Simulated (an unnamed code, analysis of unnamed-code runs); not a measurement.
# V_Si-N_Si in Si (Fd-3m): charge-transition levels and formation energies

Aim: at which Fermi levels does V_Si-N_Si in Si (Fd-3m) change its charge? The model is a cell of 216 host atoms with 1 site emptied and 1 N put on a site of the host.

Main program and level: unnamed code; place-levels on r2SCAN runs: charge-transition levels and formation energies with image-charge correction and potential alignment at the atomic sites.

**What experiment says.**

“Enhanced near-infrared absorber: two-step fabricated structured black silicon and its device application” (2018, pmc:6179974) reports for Si, diamond cubic, by absorptance spectroscopy with Tauc analysis (unstructured n-type silicon wafer, reference for black silicon, 300 K): band gap (indirect optical gap from Tauc plot of Kubelka-Munk function) 1.12 eV [Extrapolated Tauc tangent of Kubelka-Munk function at room temperature; phonon-assisted …].

## (1) Starting point

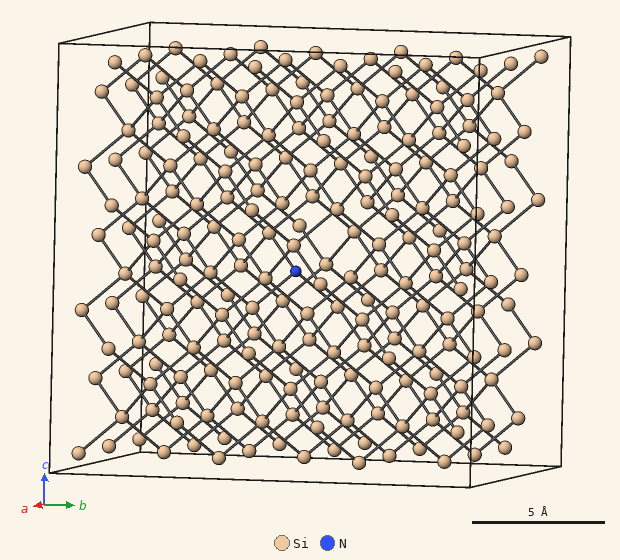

Start, viewed slightly off an axis; silicon light orange, nitrogen blue.

The cell holds 215 atoms: 214 Si and 1 N. Cell: a = 16.333 Å, b = 16.333 Å, c = 16.333 Å, α = 90.0°, β = 90.0°, γ = 90.0°. It derives from Si (space group Fd-3m). Nearest the centre at fractional (0.375, 0.375, 0.375): N105 at 1.18 Å, Si16 at 2.97 Å, Si78 at 2.97 Å, Si31 at 2.97 Å, Si106 at 2.97 Å, Si108 at 2.97 Å, Si107 at 2.97 Å, Si35 at 4.03 Å.

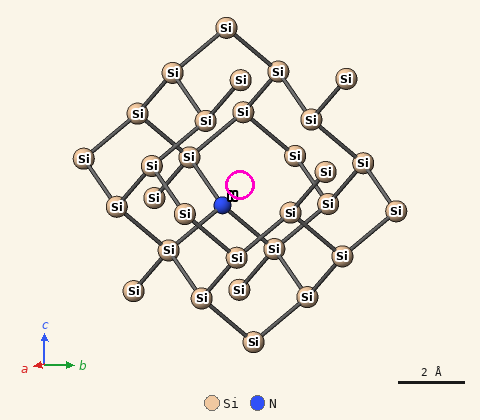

The atoms within 5 Å of the centre. A ring marks the centre wherever it is empty.

Screening for the image-charge correction: ε∞ = 13.32, ε0 = 13.32, computed on the host (DFPT, PBEsol, on the r2SCAN cell), and a cell off the functional's own equilibrium shifts the ionic part.

The cell's shortest repeat is 16.3 Å.

## (2) What was run first

A transition level is the Fermi level at which two charge states cost the same, so each charge needs its own total energy, at its own relaxed structure.

Random displacements of about 0.05 Å break the site symmetry at the start, so that the relaxation can reach a distorted minimum if there is one. Forces are taken at the zone centre alone. The cell holds 1 electron more than the neutral one, with a uniform background that keeps it neutral on the whole.

The sampling was tested on the host first: at the k-points planned (1x1x1 Gamma-centred) its energy lies 0.013 eV an atom from the dense-mesh value, under the bound of 0.02 eV set for this test; that bounds the host's error, not the defect's.

One of the inputs; charge, spin and start change from state to state.

The input, qm1.relax_smeared/input.yaml:

```yaml
crystal:
  lattice:
    - [5.44424623, 0.0, 0.0]
    - [0.0, 5.44424623, 0.0]
    - [0.0, 0.0, 5.44424623]
  atoms:
    - { symbol: Si, position: [0.0, 0.0, 0.0] }
    - { symbol: Si, position: [0.0, 0.5, 0.5] }
    - { symbol: Si, position: [0.5, 0.0, 0.5] }
    - { symbol: Si, position: [0.5, 0.5, 0.0] }
    - { symbol: Si, position: [0.25, 0.25, 0.25] }
    - { symbol: Si, position: [0.25, 0.75, 0.75] }
    - { symbol: Si, position: [0.75, 0.25, 0.75] }
    - { symbol: Si, position: [0.75, 0.75, 0.25] }
  supercell: [3, 3, 3]
  defects: [{ vacancy: 108 }, { substitution: { at: 104, symbol: "N" } }]
total_charge: -1
basis:
  ecutwfc: 500
  xc_grid: 2
hamiltonian:
  xc: r2scan
kpoints:
  mp_grid: { grid: [1, 1, 1] }
scf:
  occupations: { method: fermi_dirac, width: 0.01 }
  max_iter: 60
output:
  forces: true
  charged_corrections:
    epsilon: 13.32
    static_epsilon: 13.32
    defect_position: [0.375, 0.375, 0.375]
relax:
  f_tol: 0.01
  max_steps: 80
  random_displacement: { amplitude: 0.05, seed: 4211 }
checkpoint:
  write: "../qm1.relax_smeared.run"
  compress: false
  write_wavefunctions: true
  write_every: 100000
```

Command:

```bash
$ dft run input.yaml --threads 12 --pin off --max-ram 56524MiB --backend cuda --events-out ev --progress --plain --runs-dir out
```

The run of this state that the levels use, under r2SCAN:

The input, qm1.point/input.yaml:

```yaml
crystal:
  checkpoint: "../qm1.relax_smeared.run"
  host: checkpoint
total_charge: -1
basis:
  ecutwfc: 500
  xc_grid: 2
hamiltonian:
  xc: r2scan
kpoints:
  mp_grid: { grid: [1, 1, 1] }
scf:
  occupations: { method: fermi_dirac, width: 0.01 }
  max_iter: 60
output:
  forces: true
  eigenvalues: true
  charged_corrections:
    epsilon: 13.32
    static_epsilon: 13.32
    defect_position: [0.375, 0.375, 0.375]
  eigenstates: { localisation: true }
  populations: true
  band_densities: [{ bands: [v1, v1] }, { bands: [c1, c1] }]
  write_density: true
  write_potential: true
  volumetric_format: npy
checkpoint:
  read: "../qm1.relax_smeared.run"
  write: "../qm1.point.run"
  compress: false
  write_wavefunctions: false
  write_every: 100000
```

Relaxations under r2SCAN at the zone centre alone; times on 1 × NVIDIA GB200 with 12 threads of Arm Neoverse V2, shared host:

```csv
charge,moment (μB),occupations,outcome,steps,largest displacement against the far atoms (Å),time
0,1,fermi-dirac,converged,8,0.58,49 s
−1,0,fermi-dirac,converged,7,0.70,28 s
−1,2,fermi-dirac,converged,5,0.58,34 s
```

Single points under r2SCAN at the zone centre alone; times on 1 × NVIDIA GB200 with 12 threads of Arm Neoverse V2, shared host:

```csv
charge,moment (μB),occupations,outcome,time
0,1,fermi-dirac,converged,23 s
−1,0,fermi-dirac,converged,9.2 s
−1,2,fermi-dirac,converged,27 s
```

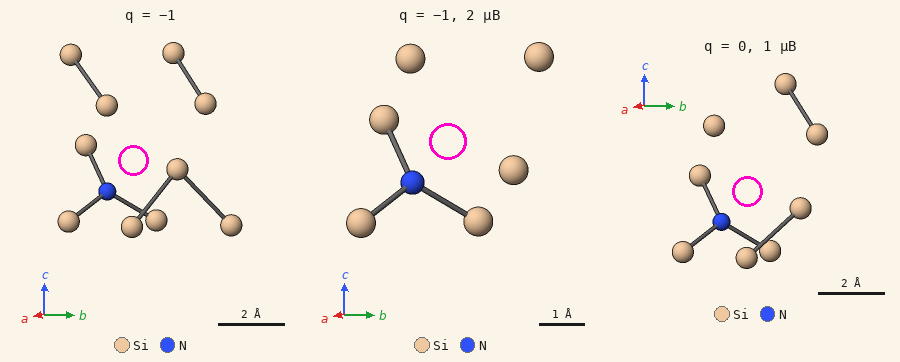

The structures near the centre after relaxation with r2SCAN, by charge. A ring marks the centre wherever it is empty. Bonds to atoms that aren't drawn are left out.

Distances (Å) from the ideal centre to the nearest atoms after relaxation with r2SCAN:

```csv
charge,moment (μB),1.,2.,3.,4.,5.,6.
−1,0,N 1.76,Si 2.48,Si 2.70,Si 2.71,Si 2.71,Si 2.78
−1,2,N 1.75,Si 2.69,Si 2.70,Si 2.70,Si 2.81,Si 2.81
0,1,N 1.75,Si 2.70,Si 2.70,Si 2.71,Si 2.75,Si 2.75
```

## (3) place-levels, r2SCAN

A charged cell interacts with its images and the background, and its potential has another zero than the host's. place-levels removes the first by a point-charge model, screened by the static dielectric constant since the ions have relaxed around the charge, and the second by comparing potentials at atoms far from the defect.

The host is a run of the defect-free crystal in the same cutoffs, grids and k-points, so that basis and sampling errors cancel in part in the differences. The host is run in a cell of 8 atoms on a matching mesh. Its band edges are searched through the zone by a band path, so the gap is smaller than, or equal to, that on the mesh. Chemical potentials are energies per atom of Si (diamond) and N (N2 molecule), run with the same functional and cutoff.

The input, levels.point.yaml:

```yaml
host:
  run: host.point.run
states: [q0_M1.point.run, qm1.point.run, qm1_M2.point.run]
geometry_from:
  q0_M1.point.run: q0_M1.relax_smeared.run
  qm1.point.run: qm1.relax_smeared.run
  qm1_M2.point.run: qm1_M2.relax_smeared.run
chemical_potentials:
  Si:
    energy: -639.066011
    dataset: "<sha256 of the dataset>"
  "N":
    energy: -384.812052
    dataset: "<sha256 of the dataset>"
epsilon: 13.32
static_epsilon: 13.32
vertical:
  - { from: qm1.point.run, to: qm1.point_neutral.run }
  - { from: qm1_M2.point.run, to: qm1_M2.point_neutral.run }
```

Command:

```bash
$ dft place-levels levels.point.yaml -- --threads 12 --pin off --max-ram 56524MiB --backend cuda --max-vram 157GiB
```

Numbers of over 12 decimals in the logs are rounded to 6 here.

The program printed:

```text
[... repeated set-up lines and file paths are left out, and long positions are rounded to six places ...]
(0/-1) 0.614 eV above the valence edge, 0.152 eV under the conduction edge
formation energy of charge 0: +3.015 eV with the Fermi level at the valence edge
formation energy of charge -1: +3.629 eV with the Fermi level at the valence edge
vertical -1 to 0: no energy, since no alignment is typed
  the change from vertical[0].from (qm1.point.run) to vertical[0].to (qm1.point_neutral.run): by its potential at epsilon 13.32 it stands at 0.455 0.463 0.453, with an rms radius of about 5.0 Å (2.9 2.9 2.9 Å across the planes of the cell's vectors); [...]
vertical -1 to 0: no energy, since no alignment is typed
  the change from vertical[1].from (qm1_M2.point.run) to vertical[1].to (qm1_M2.point_neutral.run): by its spins about the atoms it stands at 0.498 0.497 0.349, with an rms radius of about 4.3 Å (2.3 2.4 2.8 Å across the planes of the cell's vectors); [...]
  edges by r2scan, gap 0.767 eV; the host is sampled to repeats of 16.33 Å
  the defect's cells are sampled to repeats of 16.33 Å, like sampling
  charge 0: +0.000 eV for its dipole among its images, +0.000 omitted
  charge -1: -137132.4326 eV with its correction of +0.173 eV, at epsilon 13.32, aligned at sites: -0.0787 eV, mean over 100 atomic sites at or beyond 8.17 Å from the defect at [0.3750, 0.3750, 0.3750], with -0.000000 for the charge's moments and without [...]
  charge -1: states[1] (qm1.point.run) stands 0.047 eV higher, with a moment of 0.00 μB against 2.00
  of states[0] (q0_M1.point.run): its only k-point is the zone centre, where a defect's energies can be off by tenths of an eV or more: see "From the zone centre to a mesh" in the quickstart; [...]
  of states[2] (qm1_M2.point.run): its only k-point is the zone centre, where a defect's energies can be off by tenths of an eV or more: see "From the zone centre to a mesh" in the quickstart; [...]
  of states[1] (qm1.point.run): it parts from the run at its places by a charge that spreads by about 2.9 Å along one vector (2.8 Å or more is wide), by its potential at epsilon 13.32, taken for that of held ions (one typed too small widens it), where the [...]
  of vertical[0].from (qm1.point.run): its only k-point is the zone centre, where a defect's energies can be off by tenths of an eV or more: see "From the zone centre to a mesh" in the quickstart; [...]
  of vertical[0].to (qm1.point_neutral.run): its only k-point is the zone centre, where a defect's energies can be off by tenths of an eV or more: see "From the zone centre to a mesh" in the quickstart; [...]
  of vertical[1].from (qm1_M2.point.run): its only k-point is the zone centre, where a defect's energies can be off by tenths of an eV or more: see "From the zone centre to a mesh" in the quickstart; [...]
```

Elapsed: 0.94 s, on 12 threads of Arm Neoverse V2, shared host.

Levels between the charges placed, in eV above the valence top:

```csv
,gap (eV),(0/−1)
r2SCAN,0.77,0.61
```

Corrections by state:

```csv
charge,moment (μB),image terms and alignment (eV),band filling (eV),ε used,"over the lowest of its charge, as the program ranks them, band filling apart (eV)"
0,1.0,0.000,-,-,0.000
−1,2.0,0.172,-,13.32,0.000
−1,0.0,0.172,-,13.32,0.047
```

The charged structures listed were also run neutral, and place-levels reads from each pair, by the potential or the spins, how wide the charge is by which they differ; that can be the carrier of either run.

```csv
charge,rms radius (Å),spread where it is widest against the cell (Å),wide from (Å),reading
−1,4.3,2.76,2.83,narrow
```

The neutral runs of these pairs need not share the spin of the lowest neutral state, and very wide values only mean spread over the cell.

From the program's caveats on the states, each cut to its opening words:

- charge 0 (1 μB), −1 (2 μB), −1: its only k-point is the zone centre, where a defect's energies can be off by tenths of an eV or more
- charge 0 (1 μB): its displacements don't fall off away from the defect: farther atoms stand 0.02 Å off the host's places
- charge 0 (1 μB), −1 (2 μB): flagged: stability check not made
- charge −1 (2 μB): its displacements don't fall off away from the defect: farther atoms stand 0.016 Å off the host's places
- charge −1: it parts from the run at its places by a charge that spreads by about 2.9 Å along one vector (2.8 Å or more is wide), by its potential at epsilon 13.32, taken [...]
- charge −1: its displacements don't fall off away from the defect: farther atoms stand 0.022 Å off the host's places

Chemical potentials of the elements' reference phases, run alike. Formation energies (elemental references), with the Fermi level at the valence top and at the conduction bottom (gap 0.77 eV):

```csv
charge,at valence top (eV),at conduction bottom (eV),correction included (eV)
0,3.01,3.01,0.00
−1,3.63,2.86,0.17
```

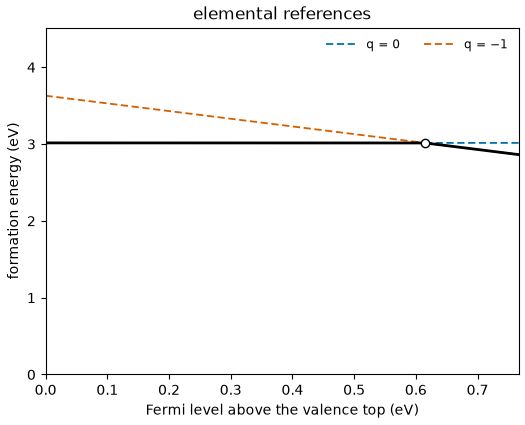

Formation energy against Fermi level; the thick line follows the lowest charge state and circles mark the transition levels.

## (4) What came out

```json
{
  "gap of the host": "0.77 eV (r2SCAN)",
  "level (0/minus 1)": "0.61 eV above the valence top",
  "lowest of the charges placed, just above the valence top (0.02 eV)": "0",
  "lowest of the charges placed, just below the conduction bottom (0.02 eV)": "−1",
  "lowest formation energy at mid-gap of the charges run, elemental references": "3.01 eV"
}
```

**Reading.** Of the charges placed (−1 and 0), the lowest changes at 0.61 eV (0/−1) above the valence top, in a gap of 0.77 eV. (0/−1) lies nearer to a band edge than the share of the finite-size correction in it (0.17 eV), and that correction holds for a localised charge alone. Charges above 0 and below −1 were not placed, so these runs say nothing of levels that involve them. States placed: 0 at 1 μB; −1 at 2 μB and 0 μB. Other spin states or structures, where not listed, weren't placed. N is taken at its element; compounds, which aren't counted here, bound the chemical potentials and would shift these formation energies. Limits: r2SCAN makes the gap too small and tends to spread out bound carriers; where a gas molecule sets a chemical potential or the host's formation energy, its binding is uncorrected.

Computed beside measured:

```
                             quantity  measured           r2SCAN
band gap (least gap of the host) (eV)      1.12  0.77 (-0.35 eV)
```

Measured values from pmc:6179974 (2018).

**Verdict.** The band gap is off by -0.35 eV: fair agreement. Local and semilocal functionals usually give gaps below the measured ones. An optical gap can lie under the band gap by the exciton's binding. Zero-point and thermal motion shift the measured gap.

[Logs are printed without paths, hosts, clocks, repeated set-up lines and the standing remarks that a program may print on its own settings, such as how far it seeks lower states.]

[Hosts, paths, dates, database ids (printed as entryN), source tags and the programs' standing remarks are cut or masked in the printed files.]

[Where a table of states has a column of steps, it counts the stored structures, which are thinned; the runs took as many ionic steps or more.]

[A defect's name tells the site on which it was built; relaxed atoms can leave that site.]

[For some hosts the program warned that the k-mesh of the response run may be too coarse for force constants and the static dielectric constant; such warnings are not shown here.]
